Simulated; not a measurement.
# Zn on the Li site in LiF: how the atoms around it move

Zn on the Li site in LiF, a crystal with space group Fm3̄m: neutral, in a supercell of 54 atoms whose total spin moment was set to 1 μB. The atoms were relaxed with PBEsol.

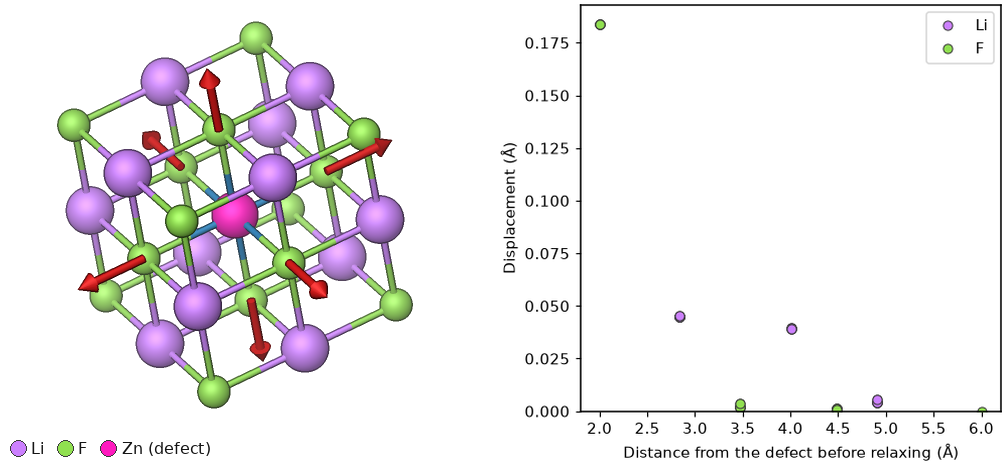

Left: the surroundings of the defect before relaxing, with arrows 8 times as long as the displacements. Right: how far each other atom moves.

The nearest neighbours of the Zn atom are six F. Their distance from it grows from 2.00 to 2.19 Å on average. The largest displacement of another atom is 0.18 Å; beyond 4.2 Å, half the shortest distance between a defect and its periodic image, no atom moves by more than 0.01 Å.

Run time: 47 s on 4 threads of Arm Neoverse V1, shared host (relaxation of atoms, PBEsol, spin-polarised, Li26ZnF27, 54 atoms, k-mesh 1×1×1, cutoff 420 eV).
